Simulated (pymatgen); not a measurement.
# EuRhSi₃: powder lines when the lattice is scaled

EuRhSi₃ in the tetragonal space group I4mm, a = 4.211 Å and c = 9.885 Å (computed by DFT). Kinematic patterns for Cu Kα radiation (1.5418 Å), computed for this cell and for copies with all axes scaled by −2.0 % and +2.0 %.

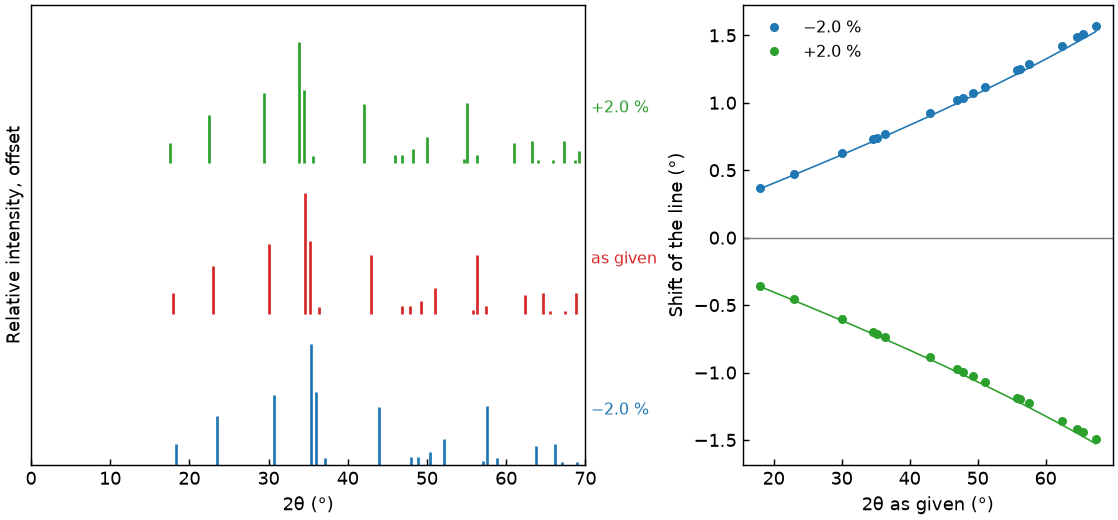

When every axis shrinks by 2.0 %, (002) at 17.95° moves by 0.37° and (301) at 67.39° by 1.57°. Differentiating Bragg's law gives Δ(2θ) = −2 tan θ · Δd/d (the curves on the right), so the same strain shifts lines at high angles most. That's why lattice constants are best taken from them. Whether EuRhSi₃ takes this structure at room conditions isn't tested here.

Wall times of the underlying runs (pymatgen, X-ray powder pattern, EuSi3Rh): 3 runs, 1.4 s each, on 1 thread of Arm Neoverse V2, shared host.
